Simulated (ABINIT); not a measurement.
**A GW run on CdSnAs2 (I-42d) in ABINIT, with inputs changed**

A base run on CdSnAs2 (I-42d), then changed inputs.

Method: LDA and many-body steps on it, plane waves, in ABINIT 10.8.3.

### 1. Set-up

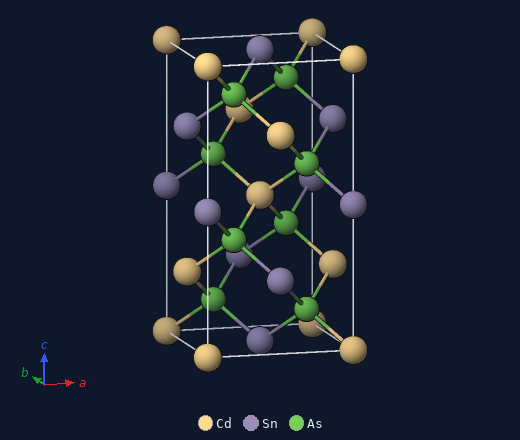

The starting structure, seen slightly off an axis (cadmium orange, tin purple, arsenic green). This picture shows the conventional cell, with its axes. Bonds to atoms that aren't drawn are left out. Some periodic images of atoms are drawn too.

 The runs that relaxed it are not among those shown.

### 2. Screening, 2×2×2 mesh, 162 bands, screening to 87.1 eV

This step: ABINIT 10.8.3; RPA screening on LDA, plane waves, norm-conserving pseudopotentials.

The RPA dielectric matrix is built and inverted for each q.

The input, run.abi:

```
acell 3*1.0 Angstrom
rprim 
  -3.047100000000 3.047100000000 5.959100000000
  3.047100000000 -3.047100000000 5.959100000000
  3.047100000000 3.047100000000 -5.959100000000
ntypat 3
znucl 48 50 33
natom 8
typat 1 1 2 2 3 3 3 3
xred 
  -0.000000000000 -0.000000000000 0.000000000000
  0.750000000000 0.250000000000 0.500000000000
  0.250000000000 0.750000000000 0.500000000000
  0.500000000000 0.500000000000 -0.000000000000
  0.624607690535 0.625000000000 0.499607690535
  0.375000000000 0.874607690535 0.999607690535
  0.125392309465 0.125000000000 0.500392309465
  0.875000000000 0.375392309465 0.000392309465
pp_dirpath "pseudos"
pseudos "Cd.upf, Sn.upf, As.upf"
ecut 47
ngkpt 2 2 2
nshiftk 1
shiftk 0 0 0
kptopt 1
chksymbreak 0
istwfk *1
occopt 1
irdwfk 1
optdriver 3
nband 162
ecuteps 3.2
inclvkb 2
awtr 1
symchi 1
indata_prefix "in"
outdata_prefix "out"
tmpdata_prefix "tmp"
gwmem 10
```

Command:

```bash
$ OMP_NUM_THREADS=2 mpirun -n 8 abinit run.abi > log
```

The log of the run:

```text
.Version 10.8.3 of ABINIT. v10.8.2 released Aug 2026.

 Symmetries : space group I-4 2 d (#122); Bravais tI (body-center tetrag.)
[... echo of the input left out ...]
== DATASET  1 ==================================================================
-   mpi_nproc: 8, omp_nthreads: 2 (-1 if OMP is not activated)

--- !DatasetInfo
iteration_state: {dtset: 1, }
dimensions: {natom: 8, nkpt: 4, mband: 162, nsppol: 1, nspinor: 1, nspden: 1, mpw: 23002, }
cutoff_energies: {ecut:  47.0, pawecutdg:  -1.0, }
electrons: {nelect:   1.76000000E+02, charge:   0.00000000E+00, occopt:   1.00000000E+00, tsmear:   1.00000000E-02, }

 SCREENING: Calculation of the susceptibility and dielectric matrices

 Based on a program developped by R.W. Godby, V. Olevano, G. Onida, and L. Reining.
 Incorporated in ABINIT by V. Olevano, G.-M. Rignanese, and M. Torrent.
.Using double precision arithmetic ; gwpc =  8

[... cell and pseudopotentials left out ...]
--------------------------------------------------------------------------------

 ==== K-mesh for the wavefunctions ====
 Number of points in the irreducible wedge :     4
[... list of points left out ...]
 Together with  8 symmetry operations and time-reversal symmetry
 yields     8 points in the full Brillouin Zone.

 ==== Q-mesh for the screening function ====
 Number of points in the irreducible wedge :     4
[... list of points left out ...]
 Together with  8 symmetry operations and time-reversal symmetry
 yields     8 points in the full Brillouin Zone.

 setmesh: FFT mesh size selected  =   120x  120x  120
          total number of points  =      1728000

 vcoul_init : cutoff-mode = AUXILIARY_FUNCTION
 q-points for optical limit:   1
     1)      0.000010    0.000020    0.000030

- screening: taking advantage of time-reversal symmetry
- Maximum band index for partially occupied states nbvw = 88
- Remaining bands to be divided among processors   nbcw = 74
- Number of bands treated by each node ~9

 Number of electrons calculated from density =  176.0000; Expected =  176.0000
 average of density, n =  0.117843
 r_s =    1.2653
 omega_plasma =   33.1136 [eV]

 calculating chi0 at frequencies [eV] :
  1    0.000000E+00    0.000000E+00
  2    0.000000E+00    3.311361E+01

--------------------------------------------------------------------------------
  q-point number  1        q = ( 0.000000, 0.000000, 0.000000) [r.l.u.]
--------------------------------------------------------------------------------
[... chi0 elements left out ...]
 For q-point:  0.000010 0.000020 0.000030
  dielectric constant =  38.3861
  dielectric constant without local fields =  46.3451

  Average fulfillment of the sum rule on Im[epsilon] for q-point    1 :     19.24  [%]
[... wings left out ...]
  q-point number  2        q = ( 0.500000, 0.000000, 0.000000) [r.l.u.]
--------------------------------------------------------------------------------
[... chi0 elements left out ...]
  Average fulfillment of the sum rule on Im[epsilon] for q-point    2 :     21.68  [%]

 [... 2 further q-points ...]
```

It took 17 min on 8 MPI ranks of Arm Neoverse V2, shared host; peak memory 5.2 GiB; 2.6 h of CPU time.

Numbers from this step:

| Quantity | Value |
| --- | --- |
| ε∞ with local fields, on this mesh, along the program's q direction | 38.39 |
| the same without local fields | 46.35 |
| plasma frequency | 33.11 eV |
| plane waves in the screening matrix | 421 |

Local fields lower ε∞ by 17 %. On a Γ-centred mesh this coarse the value itself is usually too large, while a short band sum pulls it down.

### 3. Base

The self-energy is evaluated for the states that the input lists, and the levels follow from it, in one-shot runs by the linearised quasiparticle equation.

This step: G0W0 on LDA, plane waves, norm-conserving pseudopotentials.

Edit run.abi of step 2 so:

```diff
@@ -29,8 +29,15 @@
 irdwfk 1
-optdriver 3
+optdriver 4
 nband 162
+gwcalctyp 0
+ecutsigx 47
+symsigma 1
+nkptgw 1
+kptgw 
+  0.0000000000 0.0000000000 0.0000000000
+bdgw 
+  87 90
 ecuteps 3.2
-inclvkb 2
-awtr 1
-symchi 1
+irdscr 1
+ppmodel 1
 indata_prefix "in"
@@ -38,2 +45,2 @@
 tmpdata_prefix "tmp"
-gwmem 10
+gwmem 00
```

Command:

```bash
$ OMP_NUM_THREADS=1 mpirun -n 16 abinit run.abi > log
```

The log of the run:

```text
.Version 10.8.3 of ABINIT. v10.8.2 released Aug 2026.

 Symmetries : space group I-4 2 d (#122); Bravais tI (body-center tetrag.)
[... echo of the input left out ...]
== DATASET  1 ==================================================================
-   mpi_nproc: 16, omp_nthreads: 1 (-1 if OMP is not activated)

--- !DatasetInfo
iteration_state: {dtset: 1, }
dimensions: {natom: 8, nkpt: 4, mband: 162, nsppol: 1, nspinor: 1, nspden: 1, mpw: 23002, }
cutoff_energies: {ecut:  47.0, pawecutdg:  -1.0, }
electrons: {nelect:   1.76000000E+02, charge:   0.00000000E+00, occopt:   1.00000000E+00, tsmear:   1.00000000E-02, }

 SIGMA: Calculation of the GW corrections

 Based on a program developped by R.W. Godby, V. Olevano, G. Onida, and L. Reining.
 Incorporated in ABINIT by V. Olevano, G.-M. Rignanese, and M. Torrent.
.Using double precision arithmetic ; gwpc =  8

[... cell and pseudopotentials left out ...]
--------------------------------------------------------------------------------

 ==== K-mesh for the wavefunctions ====
 Number of points in the irreducible wedge :     4
[... list of points left out ...]
 Together with  8 symmetry operations and time-reversal symmetry
 yields     8 points in the full Brillouin Zone.

 ==== Q-mesh for screening function ====
 Number of points in the irreducible wedge :     4
[... list of points left out ...]
 Together with  8 symmetry operations and time-reversal symmetry
 yields     8 points in the full Brillouin Zone.

 vcoul_init : cutoff-mode = AUXILIARY_FUNCTION
 q-points for optical limit:   1
     1)      0.000010    0.000020    0.000030
 setmesh: FFT mesh size selected  =   180x  180x  180
          total number of points  =      5832000

 Number of electrons calculated from density =  176.0000; Expected =  176.0000
 average of density, n =  0.117843
 r_s =    1.2653
 omega_plasma =   33.1136 [eV]

 === KS Band Gaps ===
  >>>> For spin  1
   Minimum direct gap =   0.1314 [eV], located at k-point      :   0.0000  0.0000  0.0000
   Fundamental gap    =   0.1314 [eV], Top of valence bands at :   0.0000  0.0000  0.0000
                                       Bottom of conduction at :   0.0000  0.0000  0.0000
 SIGMA fundamental parameters:
 PLASMON POLE MODEL  1
 number of plane-waves for SigmaX                22971
 number of plane-waves for SigmaC and W            421
 number of plane-waves for wavefunctions         22971
 number of bands                                   162
 number of independent spin polarizations            1
 number of spinorial components                      1
 number of k-points in IBZ                           4
 number of q-points in IBZ                           4
 number of symmetry operations                       8
 number of k-points in BZ                            8
 number of q-points in BZ                            8
 number of frequencies for dSigma/dE                 9
 frequency step for dSigma/dE [eV]                0.25
 number of omega for Sigma on real axis              0
 max omega for Sigma on real axis  [eV]           0.00
 zcut for avoiding poles [eV]                     0.10

 EPSILON^-1 parameters (SCR file):
 dimension of the eps^-1 matrix on file            421
 dimension of the eps^-1 matrix used               421
 number of plane-waves for wavefunctions         22971
 number of bands                                   162
 number of q-points in IBZ                           4
 number of frequencies                               2
 number of real frequencies                          1
 number of imag frequencies                          1

 matrix elements of self-energy operator (all in [eV])

 Perturbative Calculation

--- !SelfEnergy_ee
iteration_state: {dtset: 1, }
kpoint     : [   0.000,    0.000,    0.000, ]
spin       : 1
KS_gap     :    0.131
QP_gap     :    0.215
Delta_QP_KS:    0.084
data: !SigmaeeData |
     Band     E0 <VxcDFT>   SigX SigC(E0)      Z dSigC/dE  Sig(E)    E-E0       E
       87   5.563 -14.563 -15.197   1.790   0.795  -0.258 -13.644   0.919   6.482
       88   5.563 -14.563 -15.197   1.790   0.795  -0.258 -13.644   0.919   6.482
       89   5.694 -14.526 -12.547  -0.713   0.793  -0.262 -13.523   1.003   6.697
       90   6.854 -10.120  -6.194  -2.851   0.813  -0.230  -9.247   0.874   7.728

== END DATASET(S) ==============================================================
================================================================================

 -outvars: echo values of variables after computation  --------
           etotal      0.0000000000E+00
            nband         162
             nkpt           4
          spgroup         122
 [... the other variables as echoed above ...]

 Calculation completed.
```

It took 39 s on 16 MPI ranks; peak memory 18 GiB; 10 min of CPU time.

This step gave:

* G0W0 gap on the points computed: 0.2150 eV
* starting gap on the mesh: 0.1314 eV
* k of the valence top: 0, 0, 0
* k of the conduction bottom: 0, 0, 0
* Z at the valence top: 0.795
* Z at the conduction bottom: 0.793
* least direct G0W0 gap on the computed points: 0.2150 eV

The gap on the mesh goes from 0.13 eV to 0.21 eV, a correction of +0.08 eV.

### 4. Scissors in G

Edit run.abi of step 3 so:

```diff
@@ -42,2 +42,3 @@
 ppmodel 1
+mbpt_sciss 0.5 eV
 indata_prefix "in"
```

The log of the run:

```text
.Version 10.8.3 of ABINIT. v10.8.2 released Aug 2026.

 Symmetries : space group I-4 2 d (#122); Bravais tI (body-center tetrag.)
[... echo of the input left out ...]
== DATASET  1 ==================================================================
-   mpi_nproc: 16, omp_nthreads: 1 (-1 if OMP is not activated)

--- !DatasetInfo
iteration_state: {dtset: 1, }
dimensions: {natom: 8, nkpt: 4, mband: 162, nsppol: 1, nspinor: 1, nspden: 1, mpw: 23002, }
cutoff_energies: {ecut:  47.0, pawecutdg:  -1.0, }
electrons: {nelect:   1.76000000E+02, charge:   0.00000000E+00, occopt:   1.00000000E+00, tsmear:   1.00000000E-02, }

 SIGMA: Calculation of the GW corrections

 Based on a program developped by R.W. Godby, V. Olevano, G. Onida, and L. Reining.
 Incorporated in ABINIT by V. Olevano, G.-M. Rignanese, and M. Torrent.
.Using double precision arithmetic ; gwpc =  8

[... cell and pseudopotentials left out ...]
--------------------------------------------------------------------------------

 ==== K-mesh for the wavefunctions ====
 Number of points in the irreducible wedge :     4
[... list of points left out ...]
 Together with  8 symmetry operations and time-reversal symmetry
 yields     8 points in the full Brillouin Zone.

 ==== Q-mesh for screening function ====
 Number of points in the irreducible wedge :     4
[... list of points left out ...]
 Together with  8 symmetry operations and time-reversal symmetry
 yields     8 points in the full Brillouin Zone.

 vcoul_init : cutoff-mode = AUXILIARY_FUNCTION
 q-points for optical limit:   1
     1)      0.000010    0.000020    0.000030
 setmesh: FFT mesh size selected  =   180x  180x  180
          total number of points  =      5832000

 Number of electrons calculated from density =  176.0000; Expected =  176.0000
[...]
number of q-points in IBZ                           4
 number of symmetry operations                       8
 number of k-points in BZ                            8
 number of q-points in BZ                            8
 number of frequencies for dSigma/dE                 9
 frequency step for dSigma/dE [eV]                0.25
 number of omega for Sigma on real axis              0
 max omega for Sigma on real axis  [eV]           0.00
 zcut for avoiding poles [eV]                     0.10
 scissor energy [eV]                              0.50

 EPSILON^-1 parameters (SCR file):
 dimension of the eps^-1 matrix on file            421
 dimension of the eps^-1 matrix used               421
 number of plane-waves for wavefunctions         22971
 number of bands                                   162
 number of q-points in IBZ                           4
 number of frequencies                               2
 number of real frequencies                          1
 number of imag frequencies                          1

 matrix elements of self-energy operator (all in [eV])

 Perturbative Calculation

--- !SelfEnergy_ee
iteration_state: {dtset: 1, }
kpoint     : [   0.000,    0.000,    0.000, ]
spin       : 1
KS_gap     :    0.131
QP_gap     :    0.248
Delta_QP_KS:    0.117
data: !SigmaeeData |
     Band     E0 <VxcDFT>   SigX SigC(E0)      Z dSigC/dE  Sig(E)    E-E0       E
       87   5.563 -14.563 -15.197   1.825   0.797  -0.255 -13.614   0.949   6.512
       88   5.563 -14.563 -15.197   1.825   0.797  -0.255 -13.614   0.949   6.512
       89   5.694 -14.526 -12.547  -0.768   0.796  -0.256 -13.460   1.066   6.760
       90   6.854 -10.120  -6.194  -2.870   0.814  -0.229  -9.168   0.952   7.806

== END DATASET(S) ==============================================================
================================================================================

 -outvars: echo values of variables after computation  --------
           etotal      0.0000000000E+00
            nband         162
             nkpt           4
          spgroup         122
 [... the other variables as echoed above ...]

 Calculation completed.
```

Run time: 39 s. Hardware: 16 MPI ranks; peak memory 18 GiB.

Numbers from this step:

```
G0W0 gap on the points computed              : 0.2480 eV
starting gap on the mesh                     : 0.1314 eV
k of the valence top                         : 0, 0, 0
k of the conduction bottom                   : 0, 0, 0
Z at the valence top                         : 0.797
Z at the conduction bottom                   : 0.796
least direct G0W0 gap on the computed points : 0.2480 eV
```

### 5. No symmetry in the self-energy

Edit run.abi of step 4 so:

```diff
@@ -33,3 +33,3 @@
 ecutsigx 47
-symsigma 1
+symsigma 0
 nkptgw 1
@@ -42,3 +42,2 @@
 ppmodel 1
-mbpt_sciss 0.5 eV
 indata_prefix "in"
```

The log of the run:

```text
.Version 10.8.3 of ABINIT. v10.8.2 released Aug 2026.

 Symmetries : space group I-4 2 d (#122); Bravais tI (body-center tetrag.)
[... echo of the input left out ...]
== DATASET  1 ==================================================================
-   mpi_nproc: 16, omp_nthreads: 1 (-1 if OMP is not activated)

--- !DatasetInfo
iteration_state: {dtset: 1, }
dimensions: {natom: 8, nkpt: 4, mband: 162, nsppol: 1, nspinor: 1, nspden: 1, mpw: 23002, }
cutoff_energies: {ecut:  47.0, pawecutdg:  -1.0, }
[...]
88   5.563 -14.563 -15.197   1.790   0.795  -0.258 -13.644   0.919   6.482
       89   5.694 -14.526 -12.547  -0.713   0.793  -0.262 -13.523   1.003   6.697
       90   6.854 -10.120  -6.194  -2.851   0.813  -0.230  -9.247   0.874   7.728

== END DATASET(S) ==============================================================
================================================================================

 -outvars: echo values of variables after computation  --------
           etotal      0.0000000000E+00
            nband         162
             nkpt           4
          spgroup         122
 [... the other variables as echoed above ...]

 Calculation completed.
```

Elapsed: 72 s, on 16 MPI ranks; peak memory 17 GiB.

Numbers from this step:

```
G0W0 gap on the points computed              : 0.2150 eV
starting gap on the mesh                     : 0.1314 eV
k of the valence top                         : 0, 0, 0
k of the conduction bottom                   : 0, 0, 0
least direct G0W0 gap on the computed points : 0.2150 eV
```

Against G0W0 in ABINIT (2×2×2 mesh, 162 bands, screening to 87.1 eV, Godby-Needs plasmon pole), the gap moves by +0.000 eV.

(Continued in part 2 of 2.)

[Paths, hosts, dates, memory and timing lines, banners, echoed tables and standing remarks are left out of the program output.]

[Logs are printed without paths, hosts, clocks, repeated set-up lines and the standing remarks that a program may print on its own settings, such as how far it seeks lower states.]

[Runs of the session that timed out or met a known fault of the program may be left out.]

[Hosts, paths, dates, database ids (printed as entryN), source tags and the programs' standing remarks are cut or masked in the printed files.]

[G0W0 gaps are taken among the corrected bands and points alone; a level outside them can change the order at an edge.]

[Where the unnamed code stands beside ABINIT at settings called matched, ABINIT's density can come from a denser mesh and the files from another edition; pairs whose starting gaps differed by over 0.03 eV were left out, so agreement reads better than it is.]
